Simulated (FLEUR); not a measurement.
## Magnetic state of HoSb from several starts

A self-consistent run ends on one state, which hangs on the start. Several orders of HoSb are started in FLEUR and their energies compared.

Program: FLEUR MaX-R8.1. Level of theory: PBE with U = 6 eV on Ho f; all-electron FLAPW, Dirac cores, scalar-relativistic bands. Results are calculated unless marked as measured.

## (1) Starting point

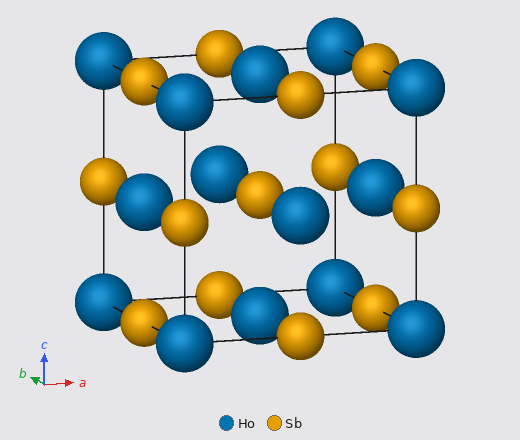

The cell as given, slightly off an axis (holmium blue, antimony orange). This picture shows the conventional cell, with its axes. Some periodic images of atoms are drawn too.

## (2) Start 1: ferro +

The parallel start is the test of whether parallel moments hold. The U counters the self-interaction that shrinks the moments of a localised shell.

The file n_mmp_mat seeds the f occupations with whole cubic orbitals by Hund's first rule, so that the U acts from the first pass. inpgen writes inp.xml from crystal.txt; cutoffs, mixing, functional, smearing and local orbitals are then set in the file. The k list default-1 (kpts.xml, not shown) is a Γ-centred 6×6×6 mesh; where the ranks do not divide the number of points, some are split in two of half the weight.

The input, inp.xml:

```
<?xml version="1.0" encoding="UTF-8" standalone="no"?>
<fleurInput fleurInputVersion="0.39">
   <comment>
      HoSb
   </comment>
   <calculationSetup>
      <cutoffs Kmax="3.6" Gmax="10.8" GmaxXC="10.8" numbands="0"/>
      <scfLoop itmax="130" minDistance="0.0001" maxIterBroyd="15" imix="Anderson" alpha="0.05" precondParam="0.0" spinf="2.0" sdNocoIR="T"/>
      <coreElectrons ctail="T" frcor="F" kcrel="0" coretail_lmax="0"/>
      <xcFunctional name="pbe" relativisticCorrections="F"/>
      <magnetism jspins="2"/>
      <soc l_soc="F" theta="0.0" phi="0.0" spav="F"/>
      <expertModes spex="0" secvar="F"/>
      <geometryOptimization l_f="F" forcealpha="1.0" forcemix="BFGS" epsdisp="0.00001" epsforce="0.00001"/>
      <ldaU l_linMix="F" mixParam="0.05" spinf="1.0"/>
   </calculationSetup>
   <cell>
      <bzIntegration valenceElectrons="36.0" mode="hist" fermiSmearingEnergy="0.00293995">
         <kPointListSelection listName="default-1"/>
         <xi:include xmlns:xi="http://www.w3.org/2001/XInclude" href="kpts.xml"> </xi:include>
      </bzIntegration>
      <xi:include xmlns:xi="http://www.w3.org/2001/XInclude" href="sym.xml"> </xi:include>
      <bulkLattice scale="1.0">
         <bravaisMatrix>
            <row-1>    0.0000000000000000     5.7920105718989996     5.7920105718989996</row-1>
            <row-2>    5.7920105718989996     0.0000000000000000     5.7920105718989996</row-2>
            <row-3>    5.7920105718989996     5.7920105718989996     0.0000000000000000</row-3>
         </bravaisMatrix>
      </bulkLattice>
   </cell>
   <atomSpecies>
      <species name="Holmium (H4.000" element="Ho" atomicNumber="67">
         <mtSphere radius="2.8" gridPoints="925" logIncrement="0.014"/>
         <atomicCutoffs lmax="10" lnonsphr="8"/>
         <electronConfig flipSpins="F">
            <coreConfig>(1s1/2) (2s1/2) (2p1/2) (2p3/2) (3s1/2) (3p1/2) (3p3/2) (4s1/2) (3d3/2) (3d5/2) (4p1/2) (4p3/2) (4d3/2) (4d5/2)</coreConfig>
            <valenceConfig>(5s1/2) (5p1/2) (5p3/2) (6s1/2) (4f5/2) (4f7/2)</valenceConfig>
            <stateOccupation state="(4f5/2)" spinUp="3.0" spinDown="1.7142857142857"/>
            <stateOccupation state="(4f7/2)" spinUp="4.0" spinDown="2.2857142857143"/>
         </electronConfig>
         <energyParameters s="6" p="6" d="5" f="4"/>
         <ldaU l="3" U="6.0" J="0.0" l_amf="F"/>
         <lo type="SCLO" l="0" n="5" eDeriv="0"/>
         <lo type="SCLO" l="1" n="5" eDeriv="0"/>
      </species>
      <species name="Antimony (Sb)" element="Sb" atomicNumber="51">
         <mtSphere radius="2.8" gridPoints="925" logIncrement="0.014"/>
         <atomicCutoffs lmax="10" lnonsphr="8"/>
         <electronConfig flipSpins="F">
            <coreConfig>(1s1/2) (2s1/2) (2p1/2) (2p3/2) (3s1/2) (3p1/2) (3p3/2) (4s1/2) (3d3/2) (3d5/2) (4p1/2) (4p3/2)</coreConfig>
            <valenceConfig>(5s1/2) (4d3/2) (4d5/2) (5p1/2) (5p3/2)</valenceConfig>
            <stateOccupation state="(5p1/2)" spinUp="0.500000" spinDown="0.500000"/>
            <stateOccupation state="(5p3/2)" spinUp="1.000000" spinDown="1.000000"/>
         </electronConfig>
         <energyParameters s="5" p="5" d="5" f="4"/>
         <lo type="SCLO" l="2" n="4" eDeriv="0"/>
      </species>
   </atomSpecies>
   <atomGroups>
      <atomGroup species="Holmium (H4.000">
         <relPos label="                   1">.0000000000 .0000000000 .0000000000</relPos>
         <force calculate="T" relaxXYZ="TTT"/>
      </atomGroup>
      <atomGroup species="Antimony (Sb)">
         <relPos label="                   2">1.000/2.000 1.000/2.000 1.000/2.000</relPos>
         <force calculate="T" relaxXYZ="TTT"/>
      </atomGroup>
   </atomGroups>
   <output dos="F" band="F" slice="F">
      <bandDOS minEnergy="-.5*Htr" maxEnergy="0.5*Htr" sigma="0.015" storeEVData="T"/>
      <plotting iplot="0" polar="F">
         <plot TwoD="T" vec1="  1.0  0.0  0.0" vec2="  0.0  1.0  0.0" vec3="  0.0  0.0  1.0" zero="  0.0  0.0  0.0" file="plot"/>
      </plotting>
      <moessbauerParams electricFieldGradient="F" isomerShift="F" coreHyperfine="F" valenceHyperfine="F"/>
   </output>
</fleurInput>
```

The input, crystal.txt:

```
HoSb
&input film=F cartesian=F /
0.00000000000  3.06500000000  3.06500000000
3.06500000000  0.00000000000  3.06500000000
3.06500000000  3.06500000000  0.00000000000
1.8897261246
1.0 1.0 1.0

2
67 0.00000000000  0.00000000000  0.00000000000 : 4.000
51 0.50000000000  0.50000000000  0.50000000000

&kpt div1=6 div2=6 div3=6 gamma=T /
```

The run is started by

```bash
OMP_NUM_THREADS=1 inpgen -f crystal.txt > inpgen.log  # inp.xml is then edited as shown
OMP_NUM_THREADS=1 mpirun -n 4 fleur_MPI > fleur.log
```

What it wrote:

```text
Welcome to FLEUR        (www.flapw.de)
      MaX-Release 8.1          (www.max-centre.eu)

 ========== k-point set info ==========
 Selected k-point list: default-1
 k-point list type: mesh
 6 x 6 x 6
 Number of k points: 16

 ------------Calculation Setup---------------------------
 Number of MPI-tasks      :            4
 Number of PE/node        :            4
 Number of OMP-threads    :            1
 k-points in parallel     :            4
 pe's per k-point         :            1
 No of k-point loops      :            4
 Eigenvalue solver        :       lapack
 Number of basis functions:          351
 Approximate size of matrices (H+S) per k-point:         0.002 GB
 --------------------------------------------------------
 Iteration:     1   Distance:      46.31520497 me/bohr^3
 Iteration:     2   Distance:      43.20400162 me/bohr^3
 Iteration:     3   Distance:      40.07766531 me/bohr^3
 Iteration:     4   Distance:     101.47934416 me/bohr^3
 Iteration:     5   Distance:      26.54726390 me/bohr^3
 Iteration:     6   Distance:      36.87145717 me/bohr^3
 Iteration:     7   Distance:      14.86047093 me/bohr^3
 Iteration:     8   Distance:       3.89542388 me/bohr^3
 Invalid elements in DFT+U matrix after mixing:
 Reset of history
 Iteration:     9   Distance:       3.56713030 me/bohr^3
 Iteration:    10   Distance:       5.07412880 me/bohr^3
 Iteration:    11   Distance:       4.87470217 me/bohr^3
 Iteration:    12   Distance:       4.83993609 me/bohr^3
 Iteration:    13   Distance:       4.25260183 me/bohr^3
 Iteration:    14   Distance:       0.29982626 me/bohr^3
 Iteration:    15   Distance:       0.28063171 me/bohr^3
 Iteration:    16   Distance:       0.10951871 me/bohr^3
 Iteration:    17   Distance:       0.05530324 me/bohr^3
 Iteration:    18   Distance:       0.06179578 me/bohr^3
 Iteration:    19   Distance:       0.01620010 me/bohr^3
 Iteration:    20   Distance:       0.00701275 me/bohr^3
 Iteration:    21   Distance:       0.00540347 me/bohr^3
 Iteration:    22   Distance:       0.00140476 me/bohr^3
 Iteration:    23   Distance:       0.00088303 me/bohr^3
 Iteration:    24   Distance:       0.00009462 me/bohr^3

 ********************************************************************
 Run finished successfully
 Stop message:
   all done
 ********************************************************************

--- out.xml (last complete iteration) ---
<iteration numberForCurrentRun="   24" overallNumber="   24">
         [... left out ...]
         <bandgap value="0.0000000000" units="eV"/>
         <sumValenceSingleParticleEnergies value="-13.0246190509" units="Htr"/>
         <FermiEnergy value="0.2749924128" units="Htr"/>
         <valenceDensity>
            <mtCharges spin="1">
               <mtCharge atomType="1" total="11.5490959" s="1.0940676" p="3.0276836" d="0.4388525" f="6.9859044"/>
               <mtCharge atomType="2" total="6.9030392" s="0.7306877" p="1.1549367" d="5.0088769" f="0.0063554"/>
            </mtCharges>
            <mtCharges spin="2">
               <mtCharge atomType="1" total="7.5315655" s="1.0894422" p="3.0183168" d="0.3838088" f="3.0373684"/>
               <mtCharge atomType="2" total="6.9347032" s="0.7342115" p="1.1869366" d="5.0057960" f="0.0058157"/>
            </mtCharges>
            <spinDependentCharge spin="1" total="20.0025220" interstitial="1.5503869" mtSpheres="18.4521351"/>
            <spinDependentCharge spin="2" total="15.9974780" interstitial="1.5312093" mtSpheres="14.4662687"/>
            <totalCharge value="36.0000000000"/>
         </valenceDensity>
         [... left out ...]
         <allElectronCharges>
            <spinDependentCharge spin="1" total="61.0025220" interstitial="1.5505267" mtSpheres="59.4519953"/>
            <spinDependentCharge spin="2" total="56.9974780" interstitial="1.5313496" mtSpheres="55.4661284"/>
            <totalCharge value="117.9999999815"/>
         </allElectronCharges>
         <magneticMomentsInMTSpheres units="muBohr">
            <globalMagMoment atomType="1" vec="0.00000   0.00000   4.01753"/>
            <localMagMoment atomType="1" vec="0.00000   0.00000   4.01753"/>
            <globalMagMoment atomType="2" vec="0.00000   0.00000  -0.03166"/>
            <localMagMoment atomType="2" vec="0.00000   0.00000  -0.03166"/>
         </magneticMomentsInMTSpheres>
         <moessbauerParams unitsHFF="kG" unitsIS="e/bohr^3" unitsEFG="Htr/bohr^2">
         </moessbauerParams>
         <totalEnergy value="   -19112.2674145671" units="Htr">
            <sumOfEigenvalues value="   -11678.6300164891">
               <coreElectrons value="-11665.6053974382"/>
               <valenceElectrons value="-13.0246190509"/>
            </sumOfEigenvalues>
            <densityCoulombPotentialIntegral value="-31838.1506618525"/>
            <densityEffectivePotentialIntegral value="-32416.5006831038"/>
            <chargeDenXCDenIntegral value="-442.6409411444"/>
            <FockExchangeEnergyValence value="0.0000000000"/>
            <FockExchangeEnergyCore value="0.0000000000"/>
            <atomTypeDependentContributions atomType="1">
               <electronNucleiInteractionDifferentMTs value="15574.6166977436"/>
               <MadelungTerm value="-30.5755326957"/>
            </atomTypeDependentContributions>
            <atomTypeDependentContributions atomType="2">
               <electronNucleiInteractionDifferentMTs value="7866.4489803745"/>
               <MadelungTerm value="-17.8772744958"/>
            </atomTypeDependentContributions>
            <dftUCorrection value="-1.0966761982"/>
            <tkbTimesEntropy value="0.0002958812"/>
            <freeEnergy value="-19112.2677104483"/>
            <extrapolationTo0K value="-19112.2675625077"/>
         </totalEnergy>
         <ldaUDensityMatrix>
            <densityMatrixFor spin="1" atomType="1" uIndex="1" l="3" U="6.00000000" J="0.00000000">
               (+0.99843,+0.00000) (+0.00000,+0.00000) (+0.00000,+0.00000) (+0.00000,+0.00000) (+0.00099,+0.00000) (+0.00000,+0.00000) (+0.00000,+0.00000)
               (+0.00000,+0.00000) (+0.99702,+0.00000) (+0.00000,+0.00000) (+0.00000,+0.00000) (+0.00000,+0.00000) (+0.00014,+0.00000) (+0.00000,+0.00000)
               (+0.00000,+0.00000) (+0.00000,+0.00000) (+0.99792,+0.00000) (+0.00000,+0.00000) (+0.00000,+0.00000) (+0.00000,+0.00000) (+0.00099,+0.00000)
               (+0.00000,+0.00000) (+0.00000,+0.00000) (+0.00000,+0.00000) (+0.99919,+0.00000) (+0.00000,+0.00000) (+0.00000,+0.00000) (+0.00000,+0.00000)
               (+0.00099,+0.00000) (+0.00000,+0.00000) (+0.00000,+0.00000) (+0.00000,+0.00000) (+0.99792,+0.00000) (+0.00000,+0.00000) (+0.00000,+0.00000)
               (+0.00000,+0.00000) (+0.00014,+0.00000) (+0.00000,+0.00000) (+0.00000,+0.00000) (+0.00000,+0.00000) (+0.99702,+0.00000) (+0.00000,+0.00000)
               (+0.00000,+0.00000) (+0.00000,+0.00000) (+0.00099,+0.00000) (+0.00000,+0.00000) (+0.00000,+0.00000) (+0.00000,+0.00000) (+0.99843,+0.00000)
            </densityMatrixFor>
            <densityMatrixFor spin="2" atomType="1" uIndex="1" l="3" U="6.00000000" J="0.00000000">
               (+0.38373,+0.00000) (+0.00000,+0.00000) (+0.00000,+0.00000) (+0.00000,+0.00000) (-0.47408,+0.00000) (+0.00000,+0.00000) (+0.00000,+0.00000)
               (+0.00000,+0.00000) (+0.49814,+0.00000) (+0.00000,+0.00000) (+0.00000,+0.00000) (+0.00000,+0.00000) (+0.49763,+0.00000) (+0.00000,+0.00000)
               (+0.00000,+0.00000) (+0.00000,+0.00000) (+0.62855,+0.00000) (+0.00000,+0.00000) (+0.00000,+0.00000) (+0.00000,+0.00000) (-0.47408,+0.00000)
               (+0.00000,+0.00000) (+0.00000,+0.00000) (+0.00000,+0.00000) (+0.01651,+0.00000) (+0.00000,+0.00000) (+0.00000,+0.00000) (+0.00000,+0.00000)
               (-0.47408,+0.00000) (+0.00000,+0.00000) (+0.00000,+0.00000) (+0.00000,+0.00000) (+0.62855,+0.00000) (+0.00000,+0.00000) (+0.00000,+0.00000)
               (+0.00000,+0.00000) (+0.49763,+0.00000) (+0.00000,+0.00000) (+0.00000,+0.00000) (+0.00000,+0.00000) (+0.49814,+0.00000) (+0.00000,+0.00000)
               (+0.00000,+0.00000) (+0.00000,+0.00000) (-0.47408,+0.00000) (+0.00000,+0.00000) (+0.00000,+0.00000) (+0.00000,+0.00000) (+0.38373,+0.00000)
            </densityMatrixFor>
         </ldaUDensityMatrix>
         <ldaUDensityMatrixConvergence>
            <distance spin="1" distance="0.000000"/>
            <distance spin="2" distance="0.000007"/>
         </ldaUDensityMatrixConvergence>
         <densityConvergence units="me/bohr^3">
            <chargeDensity spin="1" distance="0.0000111716"/>
            <chargeDensity spin="2" distance="0.0000900015"/>
            <overallChargeDensity distance="0.0000865838"/>
            <spinDensity distance="0.0000946224"/>
         </densityConvergence>
      </iteration>
```

Wall time 22 s (4 MPI ranks of Intel Xeon 6975P-C (Granite Rapids), shared host); peak memory 0.28 GiB.

Spin moment in the muffin-tin sphere by atom:

```
atom  spin moment in the muffin-tin sphere (μB)
 Ho1                                       4.02
 Sb2                                      -0.03
```

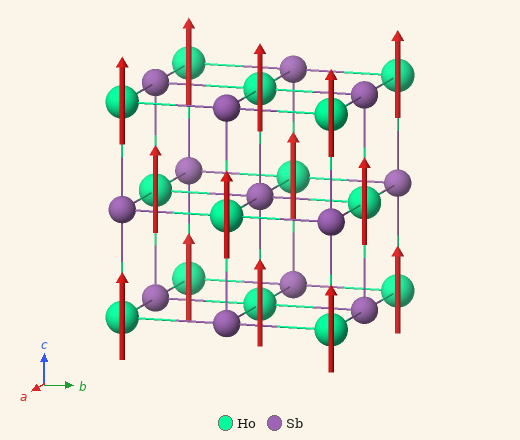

Spin moment in the muffin-tin sphere as arrows, the longest 4.02 μB. Up and down stand for the sign. Arrows give size and sign along the axis of quantisation, drawn up and down the page. Some periodic images of atoms are drawn too.

Read from the output:

* free energy: -520071.2987 eV
* program's band gap on this mesh (in a metal only a level spacing): 0 eV
* magnetization: 4.005 μB
* final state: ferromagnetic

After 24 cycles the largest moment stands at 4.02 μB.

(Continued in part 2 of 3.)

[Logs and program files are shortened in this print: banners, set-up blocks, solver, clock and traceback lines can be left out without a mark of their own.]

[Logs are printed without paths, hosts, clocks, repeated set-up lines and the standing remarks that a program may print on its own settings, such as how far it seeks lower states.]

[Hosts, paths, dates, database ids (printed as entryN), source tags and the programs' standing remarks are cut or masked in the printed files.]

[Where a cell is said to come from a database of computed structures, the database is the Materials Project.]
